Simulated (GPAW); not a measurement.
# Dielectric function and optical constants of SnO (Romarchite)

Aim: the dielectric function of SnO (Romarchite), and the optical constants that follow from it.

Calculated with GPAW 26.7.0; DFT, PBE, plane-wave PAW (GPAW data sets), scalar-relativistic, RPA, optical limit.

### 1. The structure

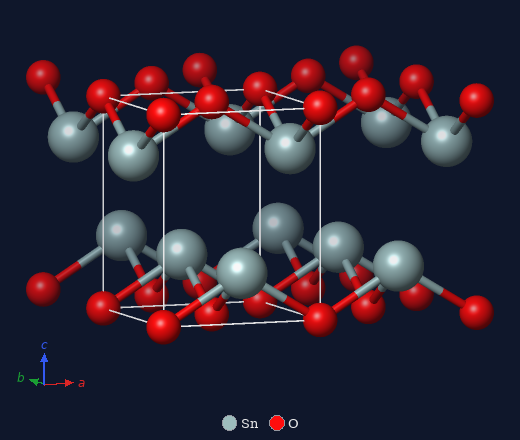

The cell as given, slightly off an axis (tin teal, oxygen red). 2×2×1 cells are drawn. Some periodic images of atoms are drawn too.

As a file:

```
Sn O
1.0
     3.79860    0.00000    0.00000
     0.00000    3.79860    0.00000
     0.00000    0.00000    4.84080
Sn O
2 2
Direct
  0.00000 0.50000 0.76310
  0.50000 0.00000 0.23690
  0.50000 0.50000 0.00000
  0.00000 0.00000 0.00000
```

### 2. Bands for the response

At the fixed density, many empty bands are solved on the mesh of the response, since the spectrum sums over them.

This step: DFT, PBE, plane-wave PAW (GPAW data sets), scalar-relativistic, bands at fixed density (GPAW 26.7.0).

nscf.py

```python
from ase.dft.bandgap import bandgap
from gpaw import GPAW, FermiDirac

calc = GPAW('gs.gpw').fixed_density(kpts={'size': (8, 8, 6), 'gamma': True}, nbands=59, convergence={'bands': 53},
                                    occupations=FermiDirac(0.05), txt='nscf.txt')
print('gap (eV)', bandgap(calc, output=None)[0])
print('direct gap (eV)', bandgap(calc, direct=True, output=None)[0])
print('top band over the Fermi level (eV)', min(calc.get_eigenvalues(kpt=k)[52] for k in range(len(calc.get_ibz_k_points()))) - calc.get_fermi_level())
calc.write('full.gpw', mode='all')
```

Launch:

```sh
OMP_NUM_THREADS=1 python nscf.py
```

Numbers of over 12 decimals in the logs are rounded to 6 here.

What it wrote:

```text
Diagonalizing LCAO Hamiltonian
Converting LCAO to pw mode
convergence criteria:
- Maximum integral of absolute [eigenst]ate change: 4e-08 eV^2 / valence electron
maximum number of iterations: 150

SCF iterations
|iter     |      energy | eigst |  dens |
|iter:   1||             | +3.38 |       |
|iter:   2||             | +2.10 |       |
|iter:   3||             | +1.02 |       |
|iter:   4||             | -0.16 |       |
|iter:   5||             | -1.00 |       |
|iter:   6||             | -1.95 |       |
|iter:   7||             | -2.70 |       |
|iter:   8||             | -3.63 |       |
|iter:   9||             | -4.34 |       |
|iter:  10||             | -5.21 |       |
|iter:  11||             | -5.91 |       |
|iter:  12||             | -6.75 |       |
|iter:  13||             | -7.25 |       |
|iter:  14||             | -7.76c|       |
SCF steps: 14
  __  _  _
 | _ |_)|_||  |
 |__||  | ||/\| - 26.7.0

Versions:
  Python: 3.12.14
  ASE:    3.29.0
  Numpy:  2.5.5
  Scipy:  1.18.1
  Libxc:  7.0.0

Input parameters:
  mode=PW(ecut=500.0),
  convergence={'bands': 53},
  gpts=array([20, 20, 25]),
  kpts=MonkhorstPack(size=(8, 8, 6), gamma=True),
  maxiter=150,
  nbands=59,
  occupations=Occupations(name='fermi-dirac', width=0.05, fixmagmom=False),
  parallel={},
  xc=XC(name='PBE')

--- standard output ---
gap (eV) 0.054813
direct gap (eV) 1.969511
top band over the Fermi level (eV) 26.034079
```

Wall time 1.9 min (1 thread of Arm Neoverse V1, shared host); peak memory 0.28 GiB.

### 3. Dielectric function, RPA

Transitions between filled and empty bands, summed over the zone, give the optical response, so mesh, band count and broadening shape it.

The induced potential is part of this response.

This step: DFT, PBE, plane-wave PAW (GPAW data sets), scalar-relativistic, RPA, optical limit (GPAW 26.7.0).

df.py

```python
from gpaw.response.df import DielectricFunction

df = DielectricFunction('full.gpw', frequencies={'type': 'nonlinear', 'domega0': 0.03, 'omega2': 8},
                        ecut=50,
                        eta=0.15,
                        nbands=53,
                        rate=0.05,
                        txt='df.txt')
for direction in ['x', 'z']:
    df.get_dielectric_function(xc='RPA', direction=direction, filename=f'df_{direction}.csv')
```

Launch:

```sh
OMP_NUM_THREADS=1 python df.py
```

What it wrote:

```text
Using integrator: PointIntegrator
NonLinearFrequencyDescriptor(from 0.000 to 53.065 eV, 473 points)
Nonperiodic BCs:  [False False False]
Using integrator: PointIntegrator
NonLinearFrequencyDescriptor(from 0.000 to 53.065 eV, 473 points)
Nonperiodic BCs:  [False False False]
Using integrator: PointIntegrator

Calculating chi0 body with:
    Ground state adapter containing:
    Number of spins: 1
    Number of kpoints: 384
    Number of irreducible kpoints: 60
    Number of completely occupied states: 19
    Number of partially occupied states: 22

    Linear response parametrization:
    q_c: [0.0, 0.0, 0.0]
    Number of frequency points: 473
    Planewave cutoff: 50.0
    Number of bands: 53
    Number of planewaves: 57
    Broadening (eta): 0.15

Integrating chi0 body.

Symmetries of q_c:
    Direct symmetries (Uq -> q): 8
    Indirect symmetries (TUq -> q): 8
In total 16 allowed symmetries.

60 groups of equivalent kpoints. 84.375% reduction.

Integral kind: spectral function

Calculating chi0 optical extensions with:
    Ground state adapter containing:
    Number of spins: 1
    Number of kpoints: 384
    Number of irreducible kpoints: 60
    Number of completely occupied states: 19
    Number of partially occupied states: 22

    Linear response parametrization:
    Number of frequency points: 473
    Planewave cutoff: 50.0
    Number of bands: 53
    Number of planewaves: 57
    Broadening (eta): 0.15
Integrating chi0 head and wings.

Symmetries of q_c:
    Direct symmetries (Uq -> q): 8
    Indirect symmetries (TUq -> q): 8
In total 16 allowed symmetries.

60 groups of equivalent kpoints. 84.375% reduction.

Integral kind: spectral function wings

Calculating drude chi0 with:
    Number of frequency points:473
    Plasma frequency decay rate: 0.05 eV

    Ground state adapter containing:
    Number of spins: 1
    Number of kpoints: 384
    Number of irreducible kpoints: 60
    Number of completely occupied states: 19
    Number of partially occupied states: 22

Symmetries of q_c:
    Direct symmetries (Uq -> q): 8
    Indirect symmetries (TUq -> q): 8
In total 16 allowed symmetries.

60 groups of equivalent kpoints. 84.375% reduction.

Integral kind: intraband
Plasma frequency:
[[0.31-0.j 0.  +0.j 0.  -0.j]
 [0.  +0.j 0.31-0.j 0.  +0.j]
 [0.  -0.j 0.  +0.j 0.27+0.j]]
```

The job ended after 19 s (1 thread; peak memory 0.29 GiB).

Some rows of df_x.csv (energy; Re and Im without local fields; Re and Im with them):

```text
0.000000, 46.187346, -0.000000, 45.223590, -0.000000
0.429336, 8.325351, 0.192194, 7.340293, 0.176745
0.878195, 9.065115, 0.195938, 8.004664, 0.158528
1.347938, 9.962020, 0.391660, 8.728460, 0.308911
1.840057, 11.905377, 1.362882, 10.250210, 1.066529
2.356191, 13.294979, 3.565404, 11.165369, 2.651553
2.898142, 12.960506, 13.164452, 11.979142, 9.119313
3.467895, 2.357557, 9.210154, 3.365785, 8.099396
4.067647, 4.058335, 9.874158, 5.378549, 7.954948
4.699832, 0.185399, 7.903657, 1.399180, 8.152080
5.367152, -0.102736, 5.113560, 0.103492, 5.511715
6.072622, -0.640495, 3.534245, -0.741552, 3.724806
6.819608, 0.664505, 3.563828, 0.486658, 3.500569
7.611886, 0.830578, 3.775573, 0.636574, 3.437500
8.453705, -0.136278, 4.032546, 0.173721, 3.520526
9.349861, -0.546844, 2.724757, -0.307870, 2.610616
10.305790, -0.441543, 2.580991, -0.098091, 2.439581
11.327680, -0.835321, 1.907307, -0.523894, 2.014188
12.422601, -0.105877, 1.153993, -0.042063, 1.181584
13.598673, 0.274155, 0.869917, 0.280282, 0.829256
```

The Im ε has structure finer than the step of the table below, so its rows give means over 0.5 eV, whole bins alone (the curve runs from 0.305 to 14.0 eV). Peaks (eV: height): E ∥ x 3.14: 12.4, 4.52: 9.23; E ∥ z 4.79: 13.2, 6.93: 5.76.

Sum at mesh points, not converged in k. Table of Im ε by photon energy; means over each step:

| photon energy (eV) | E ∥ x | E ∥ z |
| --- | --- | --- |
| 1.0 | 0.190 | 0.129 |
| 1.5 | 0.441 | 0.274 |
| 2.0 | 1.79 | 0.959 |
| 2.5 | 4.19 | 2.57 |
| 3.0 | 10.4 | 4.47 |
| 3.5 | 8.17 | 5.29 |
| 4.0 | 7.40 | 8.03 |
| 4.5 | 8.80 | 11.3 |
| 5.0 | 7.47 | 10.2 |
| 5.5 | 5.78 | 6.37 |
| 6.0 | 4.09 | 4.72 |
| 6.5 | 3.44 | 4.66 |
| 7.0 | 3.32 | 5.31 |
| 7.5 | 3.27 | 3.27 |
| 8.0 | 3.26 | 2.07 |
| 8.5 | 3.41 | 1.99 |
| 9.0 | 2.95 | 1.88 |
| 9.5 | 2.45 | 1.70 |
| 10.0 | 2.38 | 1.55 |
| 10.5 | 2.33 | 1.56 |
| 11.0 | 2.21 | 1.37 |
| 11.5 | 1.81 | 1.57 |
| 12.0 | 1.24 | 1.09 |
| 12.5 | 1.19 | 1.01 |
| 13.0 | 0.895 | 0.882 |
| 13.5 | 0.838 | 0.624 |

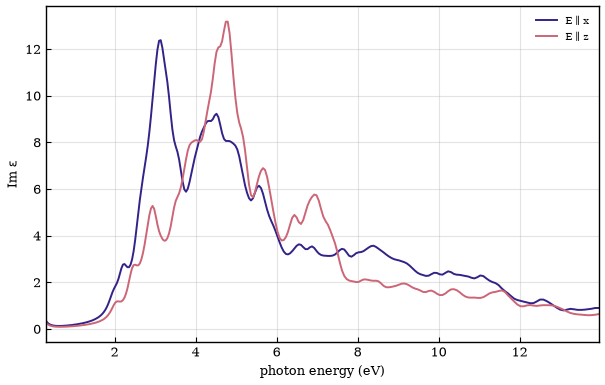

Im ε, plotted against photon energy.

Values under 1 per cm are given as 1; sum at mesh points, not converged in k. The absorption coefficient by photon energy:

```
photon energy (eV)  E ∥ x (1/cm)  E ∥ z (1/cm)
                 1          3273          2393
                 2         55050         37251
                 3         4.6e5         2.6e5
                 4         5.6e5         5.3e5
                 5         9.8e5         1.2e6
                 6         9.6e5         1.0e6
                 7         8.7e5         1.3e6
                 8         9.4e5         1.0e6
                 9         1.1e6         9.4e5
                10         1.1e6         9.1e5
                11         1.2e6         8.8e5
                12         1.1e6         9.4e5
                13         9.0e5         8.9e5
```

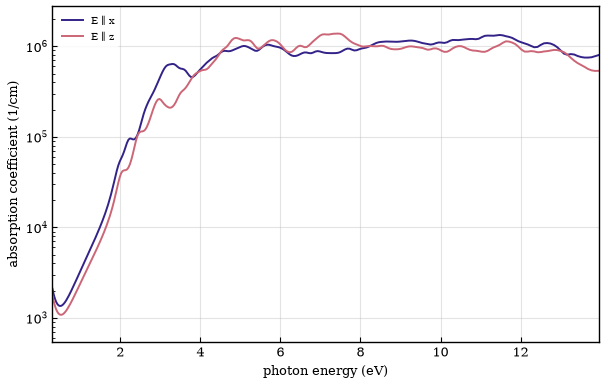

Absorption coefficient, plotted against photon energy.

The loss function −Im 1/ε at q → 0 has structure finer than the step of the table below, so its rows give means over 0.5 eV, whole bins alone (the curve runs from 0.305 to 14.0 eV). Peaks (eV: height): E ∥ x 13.08: 1.25; E ∥ z 13.34: 1.47.

Sum at mesh points, not converged in k. Table of loss function −Im 1/ε at q → 0 by energy loss; means over each step:

| energy loss (eV) | E ∥ x | E ∥ z |
| --- | --- | --- |
| 1.0 | 0.00282 | 0.00258 |
| 1.5 | 0.00517 | 0.00456 |
| 2.0 | 0.0152 | 0.0125 |
| 2.5 | 0.0247 | 0.0263 |
| 3.0 | 0.0496 | 0.0490 |
| 3.5 | 0.103 | 0.0459 |
| 4.0 | 0.0904 | 0.0624 |
| 4.5 | 0.104 | 0.0675 |
| 5.0 | 0.134 | 0.0996 |
| 5.5 | 0.172 | 0.155 |
| 6.0 | 0.243 | 0.208 |
| 6.5 | 0.287 | 0.214 |
| 7.0 | 0.297 | 0.178 |
| 7.5 | 0.295 | 0.215 |
| 8.0 | 0.296 | 0.395 |
| 8.5 | 0.292 | 0.463 |
| 9.0 | 0.338 | 0.521 |
| 9.5 | 0.408 | 0.575 |
| 10.0 | 0.421 | 0.643 |
| 10.5 | 0.427 | 0.641 |
| 11.0 | 0.443 | 0.723 |
| 11.5 | 0.497 | 0.628 |
| 12.0 | 0.731 | 0.904 |
| 12.5 | 0.831 | 0.984 |
| 13.0 | 1.10 | 1.15 |
| 13.5 | 1.11 | 1.36 |

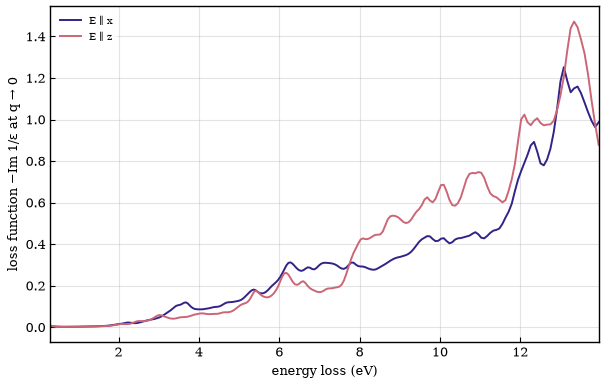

Loss function −Im 1/ε at q → 0 against energy loss.

The reflectivity at normal incidence has structure finer than the step of the table below, so its rows give means over 1 eV, whole bins alone (the curve runs from 0.305 to 14.0 eV). Peaks (eV: height): E ∥ x 3.1: 40.0, 5.1: 38.0, 5.7: 36.5, 9.3: 25.6, 11.8: 30.3, 12.8: 23.2; E ∥ z 4.9: 46.2, 5.9: 40.9, 7.6: 48.4, 11.9: 25.0.

Sum at mesh points, not converged in k. Table of reflectivity at normal incidence by photon energy; means over each step:

```csv
photon energy (eV),E ∥ x (%),E ∥ z (%)
1,23.3,20.5
2,28.3,24.6
3,36.6,27.8
4,31.4,33.4
5,35.7,41.9
6,30.8,33.8
7,22.4,36.8
8,22.1,35.8
9,25.1,24.7
10,21.8,20.1
11,24.9,17.4
12,25.7,20.2
13,18.3,15.6
```

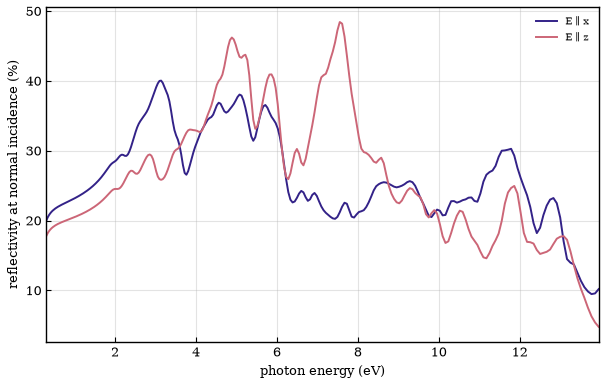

Reflectivity at normal incidence against photon energy.

Sum at mesh points, not converged in k. Table of Im ε, E ∥ x by photon energy; read off at these points:

| photon energy (eV) | without local fields | with local fields |
| --- | --- | --- |
| 0.50 | 0.165 | 0.146 |
| 1.00 | 0.230 | 0.185 |
| 1.50 | 0.519 | 0.407 |
| 2.00 | 2.27 | 1.77 |
| 2.50 | 5.25 | 3.71 |
| 3.00 | 15.3 | 11.0 |
| 3.14 | 15.4 | 12.4 |
| 3.50 | 8.99 | 7.89 |
| 4.00 | 9.46 | 7.49 |
| 4.16 | 10.2 | 8.48 |
| 4.50 | 9.03 | 9.20 |
| 5.00 | 7.06 | 7.80 |
| 5.50 | 5.65 | 6.00 |
| 6.00 | 3.85 | 4.07 |
| 6.50 | 3.51 | 3.58 |
| 7.00 | 3.38 | 3.32 |
| 7.50 | 3.59 | 3.28 |
| 8.00 | 3.81 | 3.27 |
| 8.50 | 3.94 | 3.46 |
| 9.00 | 3.16 | 2.95 |
| 9.50 | 2.51 | 2.39 |
| 10.00 | 2.59 | 2.37 |
| 10.50 | 2.43 | 2.32 |
| 11.00 | 2.33 | 2.27 |
| 11.50 | 1.66 | 1.85 |
| 12.00 | 1.13 | 1.22 |
| 12.50 | 1.22 | 1.26 |
| 13.00 | 0.804 | 0.833 |
| 13.50 | 0.854 | 0.821 |

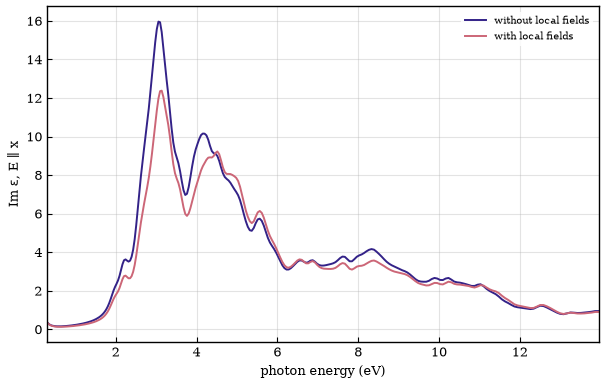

Im ε, E ∥ x against photon energy.

At chosen wavelengths:

```csv
wavelength (nm),n x,k x,R (%) x,1/α x,n z,k z,R (%) z,1/α z
1064,2.90,0.040,23.7,2.1 µm,2.68,0.029,20.9,2.9 µm
633,3.25,0.249,28.3,202 nm,2.95,0.162,24.4,311 nm
532,3.34,0.397,29.6,107 nm,3.11,0.296,26.7,143 nm
365,2.54,1.782,35.3,16 nm,3.15,0.718,28.9,40 nm
308,2.73,1.403,31.3,17 nm,3.05,1.326,32.8,18 nm
248,2.01,1.943,37.4,10 nm,2.05,2.359,44.8,8.4 nm
193,1.40,1.219,22.7,13 nm,1.61,1.512,29.2,10 nm
```

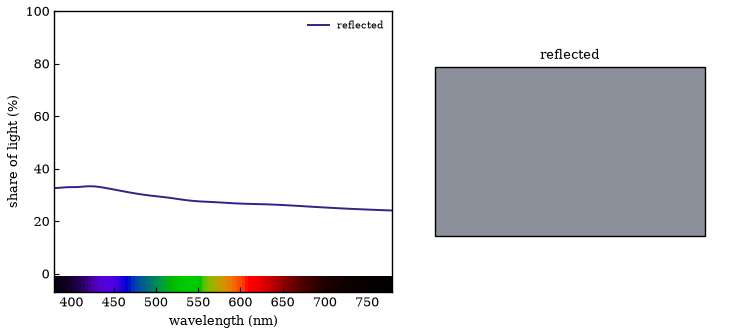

Light reflected across the visible range, with the colour that it makes of daylight (sRGB).

A polished face would reflect 28 % of daylight and look grey (CIE x = 0.298, y = 0.313 under D65).

### 4. Results

At this level (PBE, RPA) SnO is a semimetal or has a tiny gap, with few carriers whose number hangs on mesh and smearing,. The mesh is too coarse to trust the carriers' weight, the reflectivity or the colour to better than tens of per cent. A polished face would reflect 28 % of daylight and look grey (CIE x = 0.298, y = 0.313 under D65). The carriers' damping of 0.05 eV is typed, not computed; it shapes the response at the lowest energies. Spin-orbit coupling is left out although heavy atoms are present. The gap is so small that the smearing puts carriers across it; at a true gap they would be absent, and excitons are missing too. In this version of GPAW the matrix elements of the optical limit are incomplete, which can lower ε − 1 by up to a tenth where first-row anions or d states rule, and shift it by more in d metals. GPAW's carrier term has the form −ωp²/(ω + i·rate)², which damps like twice the rate and fails at low energy, so the curves leave the lowest energies out. The sum runs over mesh points 0.22 Å⁻¹ apart with no interpolation, so peaks are partly noise of the mesh, and the Drude plasma energy, a sum over the Fermi surface, isn't converged.

[Machine, clock and banner lines and Python warnings are left out of the logs.]

[Logs are printed without paths, hosts, clocks, repeated set-up lines and the standing remarks that a program may print on its own settings, such as how far it seeks lower states.]

[Hosts, paths, dates, database ids (printed as entryN), source tags and the programs' standing remarks are cut or masked in the printed files.]
